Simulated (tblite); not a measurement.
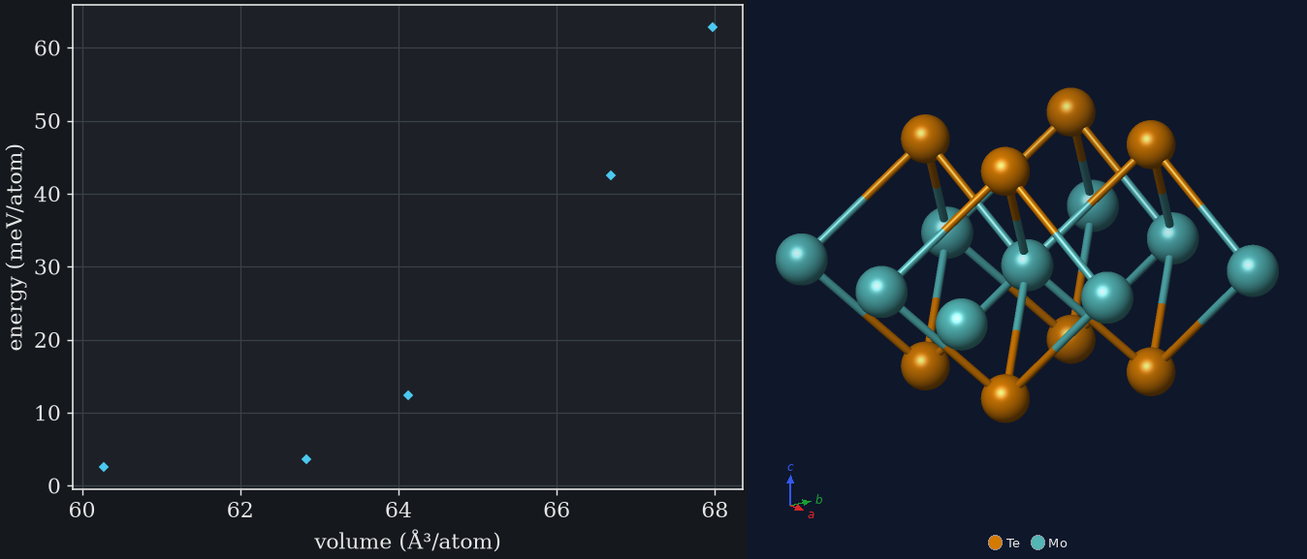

The figure shows the energy against volume for Te₂Mo, space group P-6m2 (No. 187). The slab (repeated in the plane, vacuum cut away) is drawn beside the plot.

Cell as given: a = 3.560 Å, b = 3.560 Å, c = 17.524 Å, α = 90.00°, β = 90.00°, γ = 120.00°; 3 atoms.

Computed with tblite 0.8.0: tight-binding or semiempirical theory, no spin polarisation; energies at scaled volumes of the given cell, shape and fractions fixed, counted from the fit's minimum, third-order Birch-Murnaghan fit. Level: GFN1-xTB.

k mesh 1×1×1; occupations Fermi–Dirac; smearing width 0.05 eV; potentials the method's own minimal valence basis; program settings supercell 4,4,1.

The points at volume 61.56 Å³/atom and 65.40 Å³/atom are left out of the plot. What values does the calculation give there?

```json
{"volume (Å³/atom)": "61.56", "energy (meV/atom)": "0.02"}
{"volume (Å³/atom)": "65.40", "energy (meV/atom)": "25.51"}
```

Limits of the calculation: gamma point supercell; shape and atomic fractions are frozen while scaling, which makes layered, chain and framework solids too stiff.

Cost: 8 timed runs behind this took 4.7 to 43 s of wall time each (median 6 s), on one thread of Intel Xeon at 2.7 GHz. The hosts were shared with other jobs, which can slow a run.
